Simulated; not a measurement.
# The crystal structure of BaZrO₃

BaZrO₃, cubic, space group Pm3̄m (No. 221); a = 4.156 Å. Cell and atoms were relaxed with PBEsol with D3(BJ) dispersion.

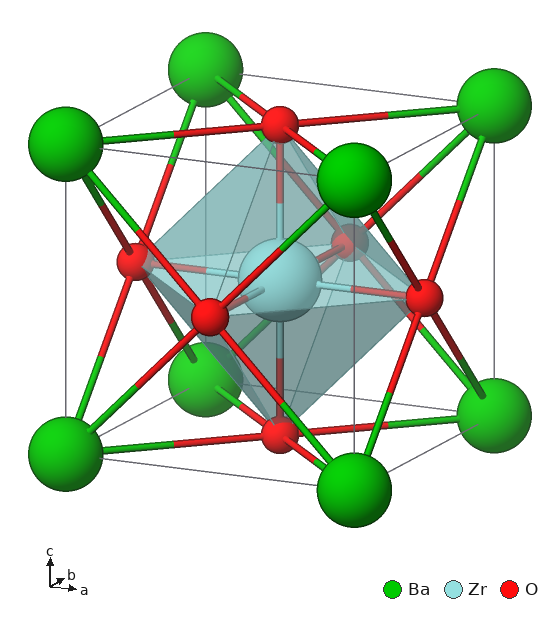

The Zr atoms sit inside the shaded polyhedra. Thin lines mark the conventional cell.

Each Ba has twelve O neighbours, 2.94 Å away, at the corners of a regular cuboctahedron. Each Zr has six O neighbours, 2.08 Å away, at the corners of a regular octahedron. The BaO₁₂ cuboctahedra share faces and corners with one another. The ZrO₆ octahedra share corners with one another. Each O is bound to four Ba and two Zr. The bonds link all atoms into one three-dimensional net.

With 1 formula unit in a cell of 71.8 Å³ the density is 6.40 g/cm³.

Cost of the run (cell relaxation, PBEsol+D3(BJ), BaZrO3, 5 atoms, k-mesh 6×6×6, cutoff 420 eV): 2.9 s of wall time on 8 threads of Arm Neoverse V2, shared host.
